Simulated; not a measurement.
# Structure of MgSc₂S₄

MgSc₂S₄ (space group Fd3̄m, No. 227), a = 10.581 Å. This is the relaxed structure, by PBEsol.

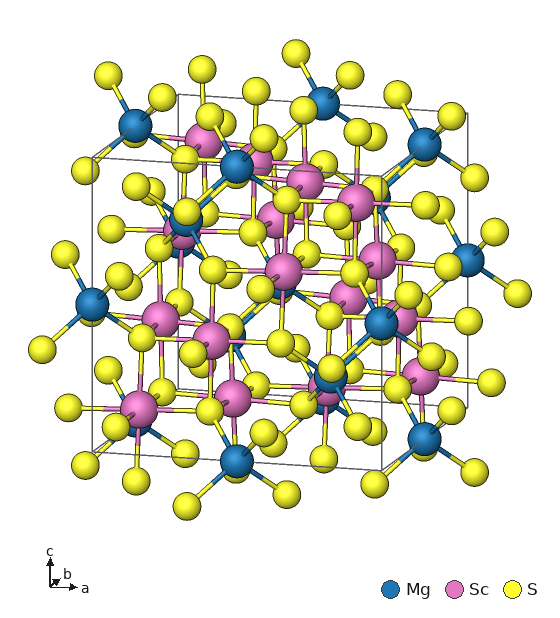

The frame is the conventional cell. Atoms beyond the cell are drawn where they complete the neighbours of those inside.

## Read from the plot

1. By how many S atoms is Mg surrounded, and in which shape?
2. How many S atoms surround each Sc, and how are they arranged?
3. And seen from S: to which atoms is it bound?

## Answers

1. Four S, at the corners of a regular tetrahedron, 2.44 Å away.
2. Six S, at the corners of an octahedron, 2.56 Å away.
3. To one Mg and three Sc.

The structure is taken as given: this run doesn't tell whether it is the form that the compound takes at room conditions.

Run time: 14 s on 4 threads of Arm Neoverse V2, shared host (cell relaxation, PBEsol, MgSc2S4, 14 atoms, k-mesh 5×5×5, cutoff 420 eV).
